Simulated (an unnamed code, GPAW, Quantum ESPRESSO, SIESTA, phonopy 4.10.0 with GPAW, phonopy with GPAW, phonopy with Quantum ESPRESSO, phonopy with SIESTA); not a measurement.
# Pb (Lead): heat capacity C_V against temperature, fitted and tested on a withheld row

System: Pb (Lead), 1 Pb in the cell, space group Fm-3m. Cell as run: a = 3.446, b = 3.446, c = 3.446 Å, angles 60.0, 60.0, 60.0°, 1 atoms.

Method: DFT LDA, scalar-relativistic, plane waves, GPAW PAW setups (phonopy 4.10.0 with GPAW 26.7.0). Settings shared by all rows: cutoff 600 eV, smearing width 0.1 eV, 6×6×6 k-mesh, own relaxed cell on, 2×2×2 supercell, displacement 0.02 Å, n displaced cells 1. These are harmonic frequencies at zero temperature: anharmonic shifts and linewidths and thermal expansion are left out. Spin-orbit coupling is left out, which can matter for the heavy elements here. The q mesh stands for a supercell only 6.9 Å across, so branches between the solved wavevectors are rough.

Harmonic thermodynamic functions per atom, summed by phonopy over a mesh off the zone centre; melting is ignored.

Results; the value marked ? is withheld:

```tsv
temperature (K)	heat capacity C_V (J/mol-atom/K)
0	0.00
50	21.74
100	?
200	24.72
300	24.84
400	24.89
500	24.91
600	24.92
700	24.92
800	24.93
900	24.93
1000	24.93
```

Q: Fit the rows given and predict the heat capacity C_V at temperature = 100 K.

**Law.** At high temperature the harmonic heat capacity approaches 3R as C_V = 3R (1 − Θ²/20T² + b/T⁴), a parabola in 1/T², with Θ the second-moment Debye temperature. Only rows above 0.85 × 3R are used. In symbols, C_V = c0 + c1 w + c2 w², w = 10⁴/T², with heat capacity C_V in J/mol-atom/K.

**Fit.** Least squares on 10 rows gives c0 = 24.9422, c1 = -0.89478 and c2 = 0.023556.

```tsv
temperature (K)	w	computed	fit	computed − fit
50	4	21.74	21.740	0.000
200	0.25	24.72	24.720	0.000
300	0.11111	24.84	24.843	-0.003
400	0.0625	24.89	24.886	0.004
500	0.04	24.91	24.906	0.004
600	0.027778	24.92	24.917	0.003
700	0.020408	24.92	24.924	-0.004
800	0.015625	24.93	24.928	0.002
900	0.012346	24.93	24.931	-0.001
1000	0.01	24.93	24.933	-0.003
```

The intercept, 24.94, stands against 3R = 24.94 J/(mol K). From the linear term, Θ = √(−20 × 10⁴ c1 / c0) = 84.7 K.

**Prediction.** At temperature = 100 K, w = 1, so the law predicts 24.071 J/mol-atom/K. The computed value is 24.07 J/mol-atom/K, within one unit of its last digit of the prediction. The row lies between fitted rows, so this is an interpolation. The miss is of the size of the rounding of the printed values.

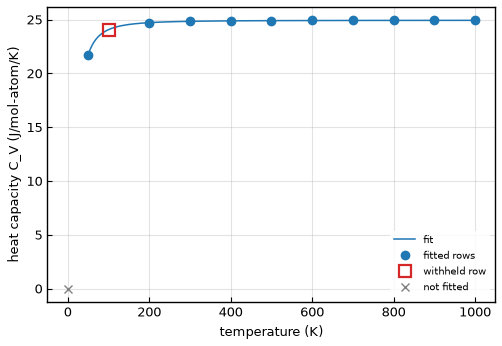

The rows, the fitted law and the withheld row.

Run time: 3.7 min on 4 MPI ranks of Arm Neoverse V1, shared host (GPAW, forces on displaced supercells, LDA, Pb, 1 atom in the unit cell, k-mesh 6×6×6, supercell 2×2×2).

[Host names and launcher messages were left out of these logs when they were recorded.]

[Logs are printed without paths, hosts, clocks, repeated set-up lines and the standing remarks that a program may print on its own settings, such as how far it seeks lower states.]

[Hosts, paths, dates, database ids (printed as entryN), source tags and the programs' standing remarks are cut or masked in the printed files.]

[This study's Quantum ESPRESSO runs used version 7.5.]
